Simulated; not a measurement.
# BaFe2S4: parallel and opposed starts, part 2 of 2

Wanted: the moments of BaFe2S4 and the energy of each order that was tried.

Plane-wave spin-polarised DFT; first run at PBEsol with U = 4.5 eV on Fe d; each input names its own settings.

So far, largest site moment (μB): step 2 (order 1, typed as ferro ++) 2.64; step 3 (run 2 (antiferro +−)) 2.97.

### 4. Start 3: antiferro q=(1/2,1/2,1/2) +−−+

Level of this step: PBEsol with U = 4.5 eV on Fe d; plane-wave spin-polarised DFT, collinear, default PAW files, self-consistent single point.

Wavevectors q are in fractions of the reciprocal vectors of the first cell as typed.

To compare like with like, the orbital state of the lowest run so far is carried over.

This order needs a doubled cell of 14 atoms.

The input, input.yaml:

```yaml
crystal:
  lattice:
    - [-7.650938, 7.650938, 5.085858]
    - [0.0, 0.0, 5.085858]
    - [0.0, 7.650938, 0.0]
  atoms:
    - { symbol: Ba, position: [0.0, 0.0, 0.0] }
    - { symbol: Ba, position: [0.5, 0.0, 0.0] }
    - { symbol: Fe, position: [0.5, 0.75, 0.5], spin: 4.0 }
    - { symbol: Fe, position: [0.0, 0.75, 0.5], spin: -4.0 }
    - { symbol: Fe, position: [0.0, 0.25, 0.5], spin: -4.0 }
    - { symbol: Fe, position: [0.5, 0.25, 0.5], spin: 4.0 }
    - { symbol: S, position: [0.693302, 0.806698, 0.420662] }
    - { symbol: S, position: [0.193302, 0.806698, 0.420662] }
    - { symbol: S, position: [0.113964, 0.386036, 0.192734] }
    - { symbol: S, position: [0.613964, 0.386036, 0.192734] }
    - { symbol: S, position: [0.386036, 0.613964, 0.807266] }
    - { symbol: S, position: [0.886036, 0.613964, 0.807266] }
    - { symbol: S, position: [0.806698, 0.193302, 0.579338] }
    - { symbol: S, position: [0.306698, 0.193302, 0.579338] }
magnetization:
  spin_polarized: true
kpoints:
  mp_grid: { grid: [3, 6, 6] }
hamiltonian:
  xc: pbesol
  hubbard:
    occupation_matrices:
      a1_more:
        matrix:
          - [0.9629, 0.0, 0.0, 0.0, 0.0]
          - [0.0, 0.9737, 0.0, 0.0, 0.0]
          - [0.0, 0.0, 0.9737, 0.0, 0.0]
          - [0.0, 0.0, 0.0, 0.9837, 0.0163]
          - [0.0, 0.0, 0.0, 0.0163, 0.9632]
      a1_less:
        matrix:
          - [0.2498, 0.0, 0.0, 0.0, 0.0]
          - [0.0, 0.4445, 0.0, 0.0, 0.0]
          - [0.0, 0.0, 0.4445, 0.0, 0.0]
          - [0.0, 0.0, 0.0, 0.2506, -0.1598]
          - [0.0, 0.0, 0.0, -0.1598, 0.4085]
      a2_more:
        matrix:
          - [0.9629, 0.0, 0.0, 0.0, 0.0]
          - [0.0, 0.9737, 0.0, 0.0, 0.0]
          - [0.0, 0.0, 0.9737, 0.0, 0.0]
          - [0.0, 0.0, 0.0, 0.9837, 0.0163]
          - [0.0, 0.0, 0.0, 0.0163, 0.9632]
      a2_less:
        matrix:
          - [0.2498, 0.0, 0.0, 0.0, 0.0]
          - [0.0, 0.4445, 0.0, 0.0, 0.0]
          - [0.0, 0.0, 0.4445, 0.0, 0.0]
          - [0.0, 0.0, 0.0, 0.2507, -0.1598]
          - [0.0, 0.0, 0.0, -0.1598, 0.4086]
    sites:
      - { site: 2, l: d, u_eff: 4.5, starting_ns: [{ spin: up, occupation_matrix: a1_more }, { spin: down, occupation_matrix: a1_less }] }
      - { site: 3, l: d, u_eff: 4.5, starting_ns: [{ spin: up, occupation_matrix: a1_less }, { spin: down, occupation_matrix: a1_more }] }
      - { site: 4, l: d, u_eff: 4.5, starting_ns: [{ spin: up, occupation_matrix: a2_less }, { spin: down, occupation_matrix: a2_more }] }
      - { site: 5, l: d, u_eff: 4.5, starting_ns: [{ spin: up, occupation_matrix: a2_more }, { spin: down, occupation_matrix: a2_less }] }
    projectors: ortho-atomic
scf:
  occupations: { method: fermi_dirac, width: 0.02 }
  lower_state_search: "off"
checkpoint:
  write: ground.run
  compress: false
  write_wavefunctions: false
  write_every: 100000
```

The run is started by

```
$ dft run input.yaml --threads 4 --pin off --max-ram 8192MiB --backend cpu --events-out ev --progress --plain --runs-dir out
```

Numbers of over 12 decimals in the logs are rounded to 6 here.

The log of the run:

```text
[...]
Free energy (F): -36599.175052 eV
[...]
Internal energy: -36599.154176 eV  (E = F + TS)
E sigma→0 (E₀):  -36599.164614 eV
Entropy (-TS):   -0.020876 eV (-1.491 meV/atom)
Fermi energy:    8.250837 eV
[...]
--- Specified on-site occupations, and those of the state reported ---
  electrons in the specified blocks: 26.6208 specified, 26.9799 found
[...]
Occupation matrices written to <dir>
[key lines of the parts left out:]
SCF converged after 20 iterations
Magnetization: 0.0000 μB (66.0000 up, 66.0000 down)
```

Wall time 29 s (4 threads of Arm Neoverse V2, shared host); peak memory 1.4 GiB.

Site moment by atom:

```csv
atom,site moment (μB)
Ba1,0.00
Ba2,0.00
Fe3,2.58
Fe4,-2.58
Fe5,-2.58
Fe6,2.58
S7,0.01
S8,-0.01
S9,-0.01
S10,0.01
S11,0.01
S12,-0.01
S13,-0.01
S14,0.01
```

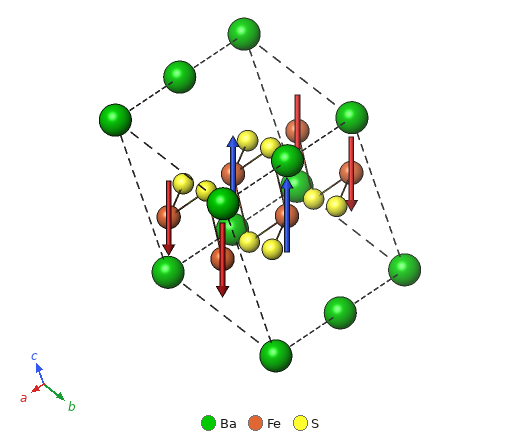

Site moment as arrows, the longest 2.58 μB. Up and down stand for the sign. Arrows give size and sign along the axis of quantisation, drawn up and down the page. The two directions have two colours. Some periodic images of atoms are drawn too.

The program warns that the typed orbital occupations were not kept in this run.

The run ends antiferromagnetic, with moments up to 2.58 μB, 25.5 meV an atom above the first run in free energy.

### 5. Run 4 (antiferro q=(0,0,1/2) +−−+)

The density is converged from the given moments; the state reached depends on that start.

To compare like with like, the orbital state of the lowest run so far is carried over.

The cell is doubled to 14 atoms to hold this order.

This run holds the same structure in another cell (a 11.956 → 5.978 Å, b 5.086 → 5.978 Å, c 7.651 → 11.956 Å, α 90.0 → 100.4°, β 50.2 → 100.4°, γ 64.8 → 129.6°).

input.yaml, the sections that differ from step 4:

```yaml
crystal:
  lattice:
    - [-3.825469, 3.825469, 2.542929]
    - [3.825469, -3.825469, 2.542929]
    - [7.650938, 7.650938, -5.085858]
  atoms:
    - { symbol: Ba, position: [0.0, 0.0, 0.0] }
    - { symbol: Ba, position: [0.0, 0.0, 0.5] }
    - { symbol: Fe, position: [0.25, 0.75, 0.25], spin: 4.0 }
    - { symbol: Fe, position: [0.25, 0.75, 0.75], spin: -4.0 }
    - { symbol: Fe, position: [0.75, 0.25, 0.25], spin: -4.0 }
    - { symbol: Fe, position: [0.75, 0.25, 0.75], spin: 4.0 }
    - { symbol: S, position: [0.613964, 0.806698, 0.210331] }
    - { symbol: S, position: [0.613964, 0.806698, 0.710331] }
    - { symbol: S, position: [0.806698, 0.386036, 0.096367] }
    - { symbol: S, position: [0.806698, 0.386036, 0.596367] }
    - { symbol: S, position: [0.193302, 0.613964, 0.403633] }
    - { symbol: S, position: [0.193302, 0.613964, 0.903633] }
    - { symbol: S, position: [0.386036, 0.193302, 0.289669] }
    - { symbol: S, position: [0.386036, 0.193302, 0.789669] }
kpoints:
  mp_grid: { grid: [6, 6, 3] }
# magnetization, hamiltonian, scf, checkpoint: as in step 4
```

The log of the run:

```text
[...]
Crystal: 14 atoms, lattice volume = 297.710 Å³
Basis set: ecut = 420 eV, 5767 PW (Γ)
Bands: 89, of which v1, the nominal top of the filled ones, is band 66 counted from 1 (65 counted from 0)
Symmetry: 2 space group operations
k-points: 34 of 108 (time reversal used)
[...]
Starting moments: Σ|m| = 16 μB on 4 of 14 sites
[...]
Free energy (F): -36601.080456 eV
[...]
Internal energy: -36601.080456 eV  (E = F + TS)
E sigma→0 (E₀):  -36601.080456 eV
Fermi energy:    8.634680 eV
[...]
--- Specified on-site occupations, and those of the state reported ---
  electrons in the specified blocks: 26.6208 specified, 26.6197 found
[...]
Occupation matrices written to <dir>
[key lines of the parts left out:]
SCF converged after 15 iterations
Magnetization: 0.0000 μB (66.0000 up, 66.0000 down)
```

The job ended after 39 s (4 threads; peak memory 1.7 GiB).

The run ends antiferromagnetic, with moments up to 2.97 μB, 111 meV an atom below the first run in free energy.

### 6. Run 5 (antiferro q=(0,1/2,0) +−+−)

A self-consistent run from these starting moments shows which magnetic state they lead to.

The shells start from the occupation matrices of the lowest run so far, in the hope that the orders share one orbital state.

This order needs a doubled cell of 14 atoms.

This run holds the same structure in another cell (b 5.978 → 11.956 Å, c 11.956 → 5.978 Å).

The input, input.yaml:

```yaml
crystal:
  lattice:
    - [-3.825469, 3.825469, 2.542929]
    - [7.650938, -7.650938, 5.085858]
    - [3.825469, 3.825469, -2.542929]
  atoms:
    - { symbol: Ba, position: [0.0, 0.0, 0.0] }
    - { symbol: Ba, position: [0.0, 0.5, 0.0] }
    - { symbol: Fe, position: [0.25, 0.375, 0.5], spin: 4.0 }
    - { symbol: Fe, position: [0.25, 0.875, 0.5], spin: -4.0 }
    - { symbol: Fe, position: [0.75, 0.125, 0.5], spin: 4.0 }
    - { symbol: Fe, position: [0.75, 0.625, 0.5], spin: -4.0 }
    - { symbol: S, position: [0.613964, 0.403349, 0.420662] }
    - { symbol: S, position: [0.613964, 0.903349, 0.420662] }
    - { symbol: S, position: [0.806698, 0.193018, 0.192734] }
    - { symbol: S, position: [0.806698, 0.693018, 0.192734] }
    - { symbol: S, position: [0.193302, 0.306982, 0.807266] }
    - { symbol: S, position: [0.193302, 0.806982, 0.807266] }
    - { symbol: S, position: [0.386036, 0.096651, 0.579338] }
    - { symbol: S, position: [0.386036, 0.596651, 0.579338] }
magnetization:
  spin_polarized: true
kpoints:
  mp_grid: { grid: [6, 3, 6] }
hamiltonian:
  xc: pbesol
  hubbard:
    occupation_matrices:
      a1_more:
        matrix:
          - [0.9629, 0.0, 0.0, 0.0, 0.0]
          - [0.0, 0.9737, 0.0, 0.0, 0.0]
          - [0.0, 0.0, 0.9737, 0.0, 0.0]
          - [0.0, 0.0, 0.0, 0.9837, 0.0163]
          - [0.0, 0.0, 0.0, 0.0163, 0.9632]
      a1_less:
        matrix:
          - [0.2498, 0.0, 0.0, 0.0, 0.0]
          - [0.0, 0.4445, 0.0, 0.0, 0.0]
          - [0.0, 0.0, 0.4445, 0.0, 0.0]
          - [0.0, 0.0, 0.0, 0.2506, -0.1598]
          - [0.0, 0.0, 0.0, -0.1598, 0.4085]
      a2_more:
        matrix:
          - [0.9629, 0.0, 0.0, 0.0, 0.0]
          - [0.0, 0.9737, 0.0, 0.0, 0.0]
          - [0.0, 0.0, 0.9737, 0.0, 0.0]
          - [0.0, 0.0, 0.0, 0.9837, 0.0163]
          - [0.0, 0.0, 0.0, 0.0163, 0.9632]
      a2_less:
        matrix:
          - [0.2498, 0.0, 0.0, 0.0, 0.0]
          - [0.0, 0.4445, 0.0, 0.0, 0.0]
          - [0.0, 0.0, 0.4445, 0.0, 0.0]
          - [0.0, 0.0, 0.0, 0.2507, -0.1598]
          - [0.0, 0.0, 0.0, -0.1598, 0.4086]
    sites:
      - { site: 2, l: d, u_eff: 4.5, starting_ns: [{ spin: up, occupation_matrix: a1_more }, { spin: down, occupation_matrix: a1_less }] }
      - { site: 3, l: d, u_eff: 4.5, starting_ns: [{ spin: up, occupation_matrix: a1_less }, { spin: down, occupation_matrix: a1_more }] }
      - { site: 4, l: d, u_eff: 4.5, starting_ns: [{ spin: up, occupation_matrix: a2_more }, { spin: down, occupation_matrix: a2_less }] }
      - { site: 5, l: d, u_eff: 4.5, starting_ns: [{ spin: up, occupation_matrix: a2_less }, { spin: down, occupation_matrix: a2_more }] }
    projectors: ortho-atomic
scf:
  occupations: { method: fermi_dirac, width: 0.02 }
  lower_state_search: "off"
checkpoint:
  write: ground.run
  compress: false
  write_wavefunctions: false
  write_every: 100000
```

The log of the run:

```text
[...]
Crystal: 14 atoms, lattice volume = 297.710 Å³
Basis set: ecut = 420 eV, 5767 PW (Γ)
Bands: 89, of which v1, the nominal top of the filled ones, is band 66 counted from 1 (65 counted from 0)
Symmetry: 1 space group operations
k-points: 56 of 108 (time reversal used)
[...]
Starting moments: Σ|m| = 16 μB on 4 of 14 sites
[...]
Free energy (F): -36599.976843 eV
[...]
Internal energy: -36599.963415 eV  (E = F + TS)
E sigma→0 (E₀):  -36599.970129 eV
Entropy (-TS):   -0.013427 eV (-0.959 meV/atom)
Fermi energy:    8.145023 eV
[...]
--- Specified on-site occupations, and those of the state reported ---
  electrons in the specified blocks: 26.6208 specified, 26.7578 found
[...]
Occupation matrices written to <dir>
[key lines of the parts left out:]
SCF converged after 21 iterations
Magnetization: 0.0000 μB (66.0000 up, 66.0000 down)
```

The job ended after 73 s (4 threads; peak memory 2.4 GiB; 4.8 min of CPU time).

The run ends antiferromagnetic, with moments up to 2.81 μB, 31.8 meV an atom below the first run in free energy.

### 7. Start 6: antiferro q=(1/2,1/2,1/2) +−+−

To compare like with like, the orbital state of the lowest run so far is carried over.

This order needs a doubled cell of 14 atoms.

input.yaml, the sections that differ from step 6:

```yaml
crystal:
  lattice:
    - [-7.650938, 7.650938, 5.085858]
    - [0.0, 0.0, 5.085858]
    - [0.0, 7.650938, 0.0]
  atoms:
    - { symbol: Ba, position: [0.0, 0.0, 0.0] }
    - { symbol: Ba, position: [0.5, 0.0, 0.0] }
    - { symbol: Fe, position: [0.5, 0.75, 0.5], spin: 4.0 }
    - { symbol: Fe, position: [0.0, 0.75, 0.5], spin: -4.0 }
    - { symbol: Fe, position: [0.0, 0.25, 0.5], spin: 4.0 }
    - { symbol: Fe, position: [0.5, 0.25, 0.5], spin: -4.0 }
    - { symbol: S, position: [0.693302, 0.806698, 0.420662] }
    - { symbol: S, position: [0.193302, 0.806698, 0.420662] }
    - { symbol: S, position: [0.113964, 0.386036, 0.192734] }
    - { symbol: S, position: [0.613964, 0.386036, 0.192734] }
    - { symbol: S, position: [0.386036, 0.613964, 0.807266] }
    - { symbol: S, position: [0.886036, 0.613964, 0.807266] }
    - { symbol: S, position: [0.806698, 0.193302, 0.579338] }
    - { symbol: S, position: [0.306698, 0.193302, 0.579338] }
kpoints:
  mp_grid: { grid: [3, 6, 6] }
# magnetization, hamiltonian, scf, checkpoint: as in step 6
```

The log of the run:

```text
[...]
Crystal: 14 atoms, lattice volume = 297.710 Å³
Basis set: ecut = 420 eV, 5821 PW (Γ)
Bands: 89, of which v1, the nominal top of the filled ones, is band 66 counted from 1 (65 counted from 0)
Symmetry: 4 space group operations
k-points: 22 of 108 (time reversal used)
[...]
Starting moments: Σ|m| = 16 μB on 4 of 14 sites
[...]
Free energy (F): -36601.047466 eV
[...]
Internal energy: -36601.047466 eV  (E = F + TS)
E sigma→0 (E₀):  -36601.047466 eV
Fermi energy:    8.658380 eV
[...]
--- Specified on-site occupations, and those of the state reported ---
  electrons in the specified blocks: 26.6208 specified, 26.6184 found
[...]
Occupation matrices written to <dir>
[key lines of the parts left out:]
SCF converged after 16 iterations
Magnetization: 0.0000 μB (66.0000 up, 66.0000 down)
```

Wall time 28 s (4 threads); peak memory 1.4 GiB; 1.8 min of CPU time.

The run ends antiferromagnetic, with moments up to 2.97 μB, 108 meV an atom below the first run in free energy.

### 8. Start 7: ferro ++

An open shell under U can end in several orbital states, so this order is run again from the occupation matrices of the lowest run so far.

The input, input.yaml:

```yaml
crystal:
  lattice:
    - [-3.825469, 3.825469, 2.542929]
    - [3.825469, -3.825469, 2.542929]
    - [3.825469, 3.825469, -2.542929]
  atoms:
    - { symbol: Ba, position: [0.0, 0.0, 0.0] }
    - { symbol: Fe, position: [0.25, 0.75, 0.5], spin: 4.0 }
    - { symbol: Fe, position: [0.75, 0.25, 0.5], spin: 4.0 }
    - { symbol: S, position: [0.613964, 0.806698, 0.420662] }
    - { symbol: S, position: [0.806698, 0.386036, 0.192734] }
    - { symbol: S, position: [0.193302, 0.613964, 0.807266] }
    - { symbol: S, position: [0.386036, 0.193302, 0.579338] }
magnetization:
  spin_polarized: true
kpoints:
  mp_grid: { grid: [6, 6, 6] }
hamiltonian:
  xc: pbesol
  hubbard:
    occupation_matrices:
      a1_more:
        matrix:
          - [0.9629, 0.0, 0.0, 0.0, 0.0]
          - [0.0, 0.9737, 0.0, 0.0, 0.0]
          - [0.0, 0.0, 0.9737, 0.0, 0.0]
          - [0.0, 0.0, 0.0, 0.9837, 0.0163]
          - [0.0, 0.0, 0.0, 0.0163, 0.9632]
      a1_less:
        matrix:
          - [0.2498, 0.0, 0.0, 0.0, 0.0]
          - [0.0, 0.4445, 0.0, 0.0, 0.0]
          - [0.0, 0.0, 0.4445, 0.0, 0.0]
          - [0.0, 0.0, 0.0, 0.2506, -0.1598]
          - [0.0, 0.0, 0.0, -0.1598, 0.4085]
      a2_more:
        matrix:
          - [0.9629, 0.0, 0.0, 0.0, 0.0]
          - [0.0, 0.9737, 0.0, 0.0, 0.0]
          - [0.0, 0.0, 0.9737, 0.0, 0.0]
          - [0.0, 0.0, 0.0, 0.9837, 0.0163]
          - [0.0, 0.0, 0.0, 0.0163, 0.9632]
      a2_less:
        matrix:
          - [0.2498, 0.0, 0.0, 0.0, 0.0]
          - [0.0, 0.4445, 0.0, 0.0, 0.0]
          - [0.0, 0.0, 0.4445, 0.0, 0.0]
          - [0.0, 0.0, 0.0, 0.2507, -0.1598]
          - [0.0, 0.0, 0.0, -0.1598, 0.4086]
    sites:
      - { site: 1, l: d, u_eff: 4.5, starting_ns: [{ spin: up, occupation_matrix: a1_more }, { spin: down, occupation_matrix: a1_less }] }
      - { site: 2, l: d, u_eff: 4.5, starting_ns: [{ spin: up, occupation_matrix: a2_more }, { spin: down, occupation_matrix: a2_less }] }
    projectors: ortho-atomic
scf:
  occupations: { method: fermi_dirac, width: 0.02 }
  lower_state_search: "off"
checkpoint:
  write: ground.run
  compress: false
  write_wavefunctions: false
  write_every: 100000
```

The log of the run:

```text
[...]
Crystal: 7 atoms, lattice volume = 148.855 Å³
Basis set: ecut = 420 eV, 2869 PW (Γ)
Bands: 45, of which v1, the nominal top of the filled ones, is band 33 counted from 1 (32 counted from 0)
Symmetry: 4 space group operations
k-points: 36 of 216 (time reversal used)
[...]
Starting moments: Σ|m| = 8 μB on 2 of 7 sites
[...]
Free energy (F): -18299.765885 eV
[...]
Internal energy: -18299.763296 eV  (E = F + TS)
E sigma→0 (E₀):  -18299.764591 eV
Entropy (-TS):   -0.002589 eV (-0.370 meV/atom)
Fermi energy:    8.230670 eV
[...]
--- Specified on-site occupations, and those of the state reported ---
  electrons in the specified blocks: 13.3104 specified, 13.4722 found
[...]
Occupation matrices written to <dir>
[key lines of the parts left out:]
SCF converged after 20 iterations
Magnetization: 6.0000 μB (36.0000 up, 30.0000 down)
```

Elapsed: 25 s, on 4 threads; peak memory 0.74 GiB.

The program warns that the typed orbital occupations were not kept in this run.

The run ends ferromagnetic, with moments up to 2.64 μB.

It ends on the same state as the earlier run of this order.

### 9. Ranking

Lowest of the starts tried; no proof of the ground state. Ranking, by row:

```csv
typed order,final state,order kept,energy over the lowest (meV an atom),energy (meV a magnetic atom),largest moment (μB),net moment (μB a cell),atoms
antiferro +-,antiferromagnetic,yes,0,0,2.966,0,7
"antiferro q=(0,0,1/2) +--+",antiferromagnetic,yes,2.525,8.837,2.967,0,14
"antiferro q=(1/2,1/2,1/2) +-+-",antiferromagnetic,yes,4.881,17.08,2.969,0,14
"antiferro q=(0,1/2,0) +-+-",antiferromagnetic,yes,81.35,284.7,2.809,0,14
ferro ++,ferromagnetic,yes,113.1,396,2.637,6,7
"antiferro q=(1/2,1/2,1/2) +--+",antiferromagnetic,yes,138.6,485.2,2.579,0,14
```

### 10. Check by the couplings

Couplings from a run on the lowest state (constrained moments), the nearest shells, then any above a tenth of the largest J:

```csv
pair,distance (Å),mean J (meV),range within the shell (meV)
Fe–Fe,2.54,-161,0
Fe–Fe,5.09,-15.5,0
Fe–Fe,5.41,0.00726,0
Fe–Fe,5.98,0.449,0
Fe–Fe,7.43,-0.373,1.1
Fe–Fe,7.63,-0.825,0
Fe–Fe,7.65,-0.0496,0
Fe–Fe,8.06,-0.00600,0.040
```

With E = −Σ J e·e over ordered pairs, summed pair by pair out to 11.52 Å, the orders cost (meV a magnetic atom):

| typed order | self-consistent | from the couplings |
| --- | --- | --- |
| antiferro +- | 0.0 | 0.0 |
| antiferro q=(0,0,1/2) +--+ | 8.8 | 8.4 |
| antiferro q=(1/2,1/2,1/2) +-+- | 17.1 | 17.0 |
| antiferro q=(0,1/2,0) +-+- | 284.7 | 270.2 |
| ferro ++ | 396.0 | 653.7 |
| antiferro q=(1/2,1/2,1/2) +--+ | 485.2 | 659.6 |

### 11. Results

| Item | Value |
| --- | --- |
| lowest state found | antiferromagnetic (typed antiferro +−) |
| largest site moment in that state | 2.97 μB |
| net moment a cell in that state | 0 μB |
| next state | antiferromagnetic, 8.84 meV a magnetic atom higher |

Of the runs that finished, the antiferromagnetic state from the start «antiferro +−» lies lowest, with moments up to 2.97 μB, 8.8 meV a magnetic atom below the next, another antiferromagnetic state. Some runs did not keep the orbital occupations they were started from; how far that moves their energies was not tested. The couplings rank the orders as the self-consistent runs do; the largest miss is 258 meV, on an order at 396 meV.

To bear in mind: Only free energies at a smearing of 0.02 eV are compared; with states at the Fermi level the differences shift at zero width. Only 6 distinct end states were reached, which is no proof of the ground state: further patterns and wavevectors are not in the ranking. The cell is a computed entry of a database, at its computed volume; whether it is the phase that this substance takes at low temperature was not checked, so the results belong to this structure alone. The program's own search for lower states was off in the run that this rests on.

[Logs and program files are shortened in this print: banners, set-up blocks, solver, clock and traceback lines can be left out without a mark of their own.]

[Logs are printed without paths, hosts, clocks, repeated set-up lines and the standing remarks that a program may print on its own settings, such as how far it seeks lower states.]

[Hosts, paths, dates, database ids (printed as entryN), source tags and the programs' standing remarks are cut or masked in the printed files.]

[Where a cell is said to come from a database of computed structures, the database is the Materials Project.]
